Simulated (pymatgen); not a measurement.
# MgCo₃C: X-ray and neutron lines compared

MgCo₃C (space group Pm3̄m, No. 221), with a = 3.762 Å (computed by DFT). The two patterns below are simulations from the same structure, for X-rays of 1.39222 Å and neutrons of 1.494 Å (without magnetic scattering). The axis Q = 4π sin θ/λ doesn’t depend on the wavelength, so lines of the same planes stand at the same place.

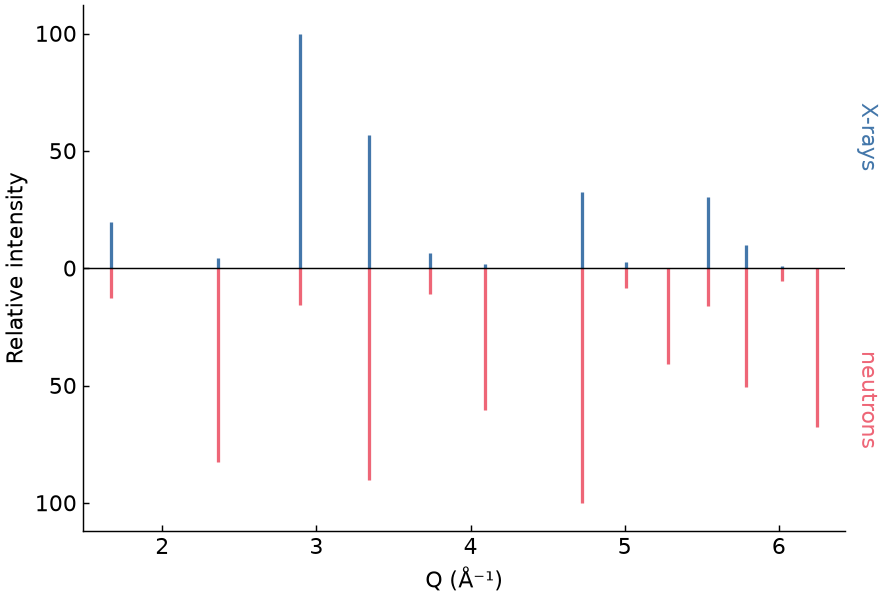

In the range that both cover, (111) (d = 2.172 Å) is the strongest line with X-rays and (220) (d = 1.330 Å) with neutrons. (110) goes from 4 % with X-rays to 82 % with neutrons. (111) goes from 100 % with X-rays to 16 % with neutrons. X-rays scatter from electrons, so Co with 27 of them outweighs C with 6, and the atoms' scattering falls off towards high Q. Neutrons scatter from nuclei, without such a fall-off, and with scattering lengths that have nothing to do with the number of electrons: 2.5 fm for Co, 5.4 fm for Mg and 6.6 fm for C. Both patterns are scaled to their strongest line in the range shown; lines under about 1 % are missing. The run says nothing on whether this crystal structure is the stable one.

What the underlying runs cost (pymatgen, MgCo3C), all on 1 thread of Arm Neoverse V1, shared host:

| run | wall time |
| --- | --- |
| X-ray powder pattern | 1.7 s |
| neutron powder pattern | 1.6 s |
